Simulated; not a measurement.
# BNH (quartet): correlated methods under varied settings at scale of all distances = 1.970

Aim: run BNH (quartet) at one geometry under a spread of methods and options, and see what each costs and gives.

Computed with an electronic-structure code, Gaussian basis. Level: the settings change from run to run.

13 further runs of the same task are left out: 1 for a mislabelled method, 10 that didn't finish, 2 set aside as unsound or not needed.

## 1. The system

The geometry derives from a PBE0/def2-TZVP stationary point (not a proven minimum). All distances are scaled together.

3 atoms, charge 0, spin multiplicity 4.

Atoms are counted from 1 here; the program's logs count them from 0.

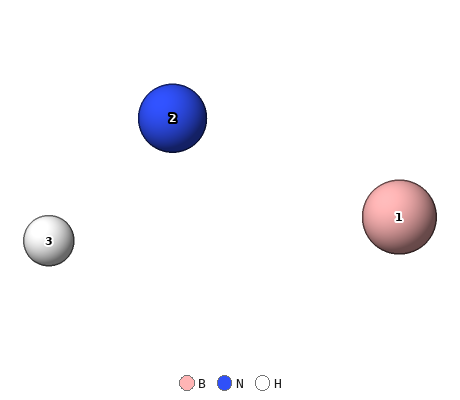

The geometry (boron pink, nitrogen blue, hydrogen white); atoms are numbered from 1 in the order of the file.

Geometry (Å):

```xyz
3
charge 0, multiplicity 4
B     0.00000    0.15711    1.70164
N     0.00000   -0.23171   -1.15822
H     0.00000    1.53472   -2.15650
```

## 2. CISD/cc-pVDZ

Contents of in.yaml:

```yaml
crystal:
  periodic: [false, false, false]
  atoms:
    - {symbol: B, position_ang: [0.000000, 0.157111, 1.701637]}
    - {symbol: N, position_ang: [0.000000, -0.231706, -1.158216]}
    - {symbol: H, position_ang: [0.000000, 1.534718, -2.156497]}
basis:
  gaussian: {orbitals: cc-pVDZ}
magnetization: {spin_polarized: false, initial_magnetization: 3}
correlation: {active_space: {ras: {orbitals: [3, 3, 25], electrons: 9, max_holes: 2, max_particles: 2}, fixed_orbitals: true}}
scf: {lower_state_search: full}
output: {forces: true}
```

Command:

```
dft run in.yaml --threads 1 --pin off --events-out ev --progress --plain --max-ram 2393MiB
```

The log of the run (excerpt; [...] marks lines left out):

```text
Functional definition: HF
  name "HF"
  cite "Fock, Z. Phys. 61, 126 (1930) doi:10.1007/BF01340294"
  parent pbe
[...]
313 factors; integrals over basis functions are off by at most 8.6e-4 eV
[...]
mean field -2158.15429604 eV, -79.3107075300 hartree, gradient 1.8e-6 eV, S^2 3.750000; 24 other end points of the search recorded, 0 dependent functions left out
reference -2158.15429604 eV, -79.3107075300 hartree; 8, 5 occupied and 25, 28 virtual orbitals, 313 factors
state -2164.33785131 eV, -79.5379489949 hartree
[...]
Total energy: -2164.33785131 eV, -79.5379489949 hartree
Atom 0 at     0.000000     0.157111     1.701637 Å, force     0.000000     0.011866     0.069602 eV/Å
Atom 1 at     0.000000    -0.231706    -1.158216 Å, force    -0.000000     2.206398    -1.327127 eV/Å
Atom 2 at     0.000000     1.534718    -2.156497 Å, force     0.000000    -2.218265     1.257525 eV/Å
Dipole moment:    -0.000000     0.057169    -0.086958 e Å
```

Run time: 3.3 s. Hardware: 1 thread of Arm Neoverse V1, shared host.

From the report: 39,204 determinants.

## 3. CISDT/STO-3G

Contents of in.yaml:

```yaml
crystal:
  periodic: [false, false, false]
  atoms:
    - {symbol: B, position_ang: [0.000000, 0.157111, 1.701637]}
    - {symbol: N, position_ang: [0.000000, -0.231706, -1.158216]}
    - {symbol: H, position_ang: [0.000000, 1.534718, -2.156497]}
basis:
  gaussian: {orbitals: STO-3G, point_charges: [{charge: 1.00, position_ang: [3.137, -0.878, 0.920]}]}
magnetization: {spin_polarized: false, initial_magnetization: 3}
correlation: {active_space: {ras: {orbitals: [5, 3, 3], electrons: 13, max_holes: 3, max_particles: 3}, fixed_orbitals: true}}
scf: {lower_state_search: light}
```

Same command.

The log of the run (excerpt; [...] marks lines left out):

```text
Functional definition: HF
  name "HF"
  cite "Fock, Z. Phys. 61, 126 (1930) doi:10.1007/BF01340294"
  parent pbe
[...]
133 factors; integrals over basis functions are off by at most 5.5e-5 eV
[...]
mean field -2127.56282610 eV, -78.1864917453 hartree, gradient 1.5e-6 eV, S^2 3.750000; 18 other end points of the search recorded, 0 dependent functions left out
reference -2127.56282610 eV, -78.1864917453 hartree; 8, 5 occupied and 3, 6 virtual orbitals, 133 factors
state -2132.85019215 eV, -78.3807988637 hartree
Total energy: -2132.85019215 eV, -78.3807988637 hartree
```

Run time: 0.64 s. Hardware: 1 thread of Arm Neoverse V1, shared host.

From the report: 17,655 determinants.

## 4. CASSCF(5,5)/cc-pVDZ

Contents of in.yaml:

```yaml
crystal:
  periodic: [false, false, false]
  atoms:
    - {symbol: B, position_ang: [0.000000, 0.157111, 1.701637]}
    - {symbol: N, position_ang: [0.000000, -0.231706, -1.158216]}
    - {symbol: H, position_ang: [0.000000, 1.534718, -2.156497]}
basis:
  gaussian: {orbitals: cc-pVDZ}
magnetization: {spin_polarized: false, initial_magnetization: 3}
correlation: {active_space: {window: {electrons: 5, orbitals: 5}, states: [{multiplicity: 4, weights: [0.5, 1, 1, 1]}]}}
```

Launched as before.

The log of the run (excerpt; [...] marks lines left out):

```text
Functional definition: HF
  name "HF"
  cite "Fock, Z. Phys. 61, 126 (1930) doi:10.1007/BF01340294"
  parent pbe
[...]
568 factors; integrals over basis functions are off by at most 1.4e-7 eV
[...]
mean field -2158.15436377 eV, -79.3107100189 hartree, gradient 1.8e-6 eV, S^2 3.750000; 17 other end points of the search recorded, 0 dependent functions left out
reference -2158.15436377 eV, -79.3107100189 hartree; 8, 5 occupied and 25, 28 virtual orbitals, 568 factors
state -2161.12347047 eV, -79.4198226777 hartree
state -2160.38764660 eV, -79.3927816493 hartree
state -2157.90342405 eV, -79.3014881544 hartree
state -2157.89416051 eV, -79.3011477255 hartree
Total energy: -2159.07056183 eV, -79.3443796766 hartree
```

Wall time 2.3 s (1 thread of Arm Neoverse V1, shared host).

From the report: 25 determinants; active occupations (of the averaged states) 1.13, 1.07, 1.06, 0.99, 0.74.

## 5. BCCD(T)/STO-3G

Contents of in.yaml:

```yaml
crystal:
  periodic: [false, false, false]
  atoms:
    - {symbol: B, position_ang: [0.000000, 0.157111, 1.701637]}
    - {symbol: N, position_ang: [0.000000, -0.231706, -1.158216]}
    - {symbol: H, position_ang: [0.000000, 1.534718, -2.156497]}
basis:
  gaussian: {orbitals: STO-3G}
magnetization: {spin_polarized: true, initial_magnetization: 3}
hamiltonian: {xc: {name: PBE}}
correlation: {method: bccd_t, electrons: outside_noble_gas, diis_vectors: 2}
scf: {lower_state_search: light}
output: {forces: true}
```

Launched as before.

The log of the run (excerpt; [...] marks lines left out):

```text
Functional definition: PBE
  name "PBE"
  cite "Perdew, Burke & Ernzerhof, Phys. Rev. Lett. 77, 3865 (1996) doi:10.1103/PhysRevLett.77.3865"
  parent pbe
[...]
133 factors; integrals over basis functions are off by at most 5.5e-5 eV
[...]
mean field -2136.92821809 eV, -78.5306635530 hartree, gradient 1.2e-10 eV, S^2 4.358755; 14 other end points of the search recorded, 0 dependent functions left out
[...]
perturbative correction -0.00101778 eV, -0.0000374027 hartree
[...]
Total energy: -2132.97090946 eV, -78.3852351429 hartree
Atom 0 at     0.000000     0.157111     1.701637 Å, force     0.000000     0.001971     0.015322 eV/Å
Atom 1 at     0.000000    -0.231706    -1.158216 Å, force    -0.000000     0.939991    -0.547482 eV/Å
Atom 2 at     0.000000     1.534718    -2.156497 Å, force    -0.000000    -0.941962     0.532160 eV/Å
Dipole moment:     0.000000     0.010602    -0.022200 e Å
```

Wall time 5.5 s (1 thread of Arm Neoverse V1, shared host).

From the report: ⟨S²⟩ of the determinant 4.359 (pure quartet: 3.75); correlation -2.4430 eV; largest double amplitude 0.31. The determinant is far from a pure spin state, so its energy mixes those of several spin states (harmless only where they are near-degenerate, as at dissociation).

(Part 1 of 3 ends here.)
